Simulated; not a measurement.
# Au: vibrational heat capacity

Gold (Au), cubic, space group Fm3̄m (No. 225), a = 4.083 Å. The phonons behind the curve were computed with PBEsol by density-functional perturbation theory on 4 × 4 × 4 wavevectors (a plane-wave cutoff of 420 eV and 24 × 24 × 24 k-points), at the computed lattice constants.

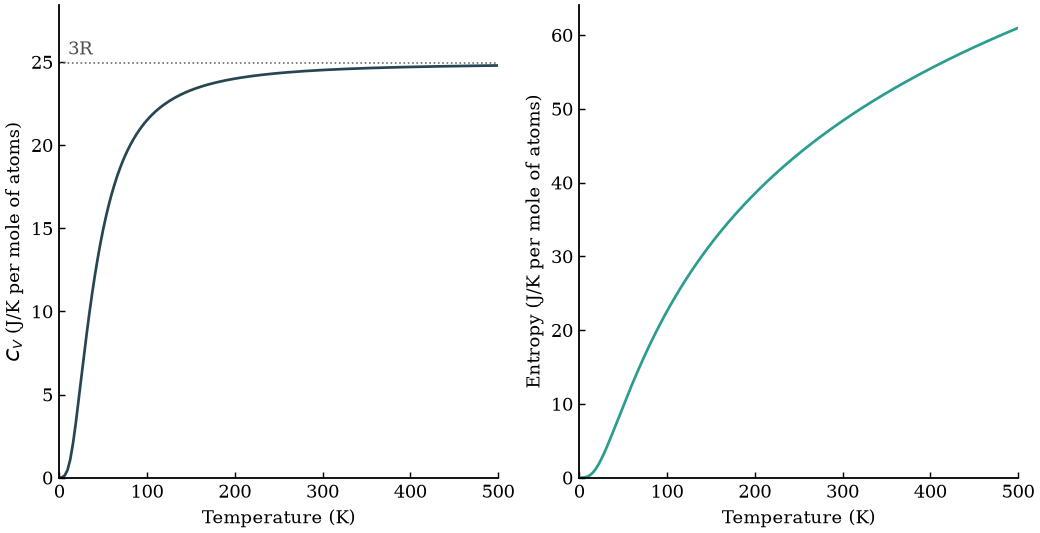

At 300 K the heat capacity is 24.5 J/K per mole of atoms, 98 % of the classical 3R = 24.9. It passes half of the classical value at 42 K. The highest phonon frequency is 152 cm⁻¹, which corresponds to 219 K: far below that temperature the stiffest modes are hardly excited. The vibrational entropy at 300 K is 48.4 J/K per mole of atoms. All of this is harmonic, at constant volume.

Run time: 4.8 min on 4 threads of Arm Neoverse V2, shared host (DFPT phonons, PBEsol, Au, 1 atom, k-mesh 24×24×24, cutoff 420 eV, q-mesh 4×4×4).
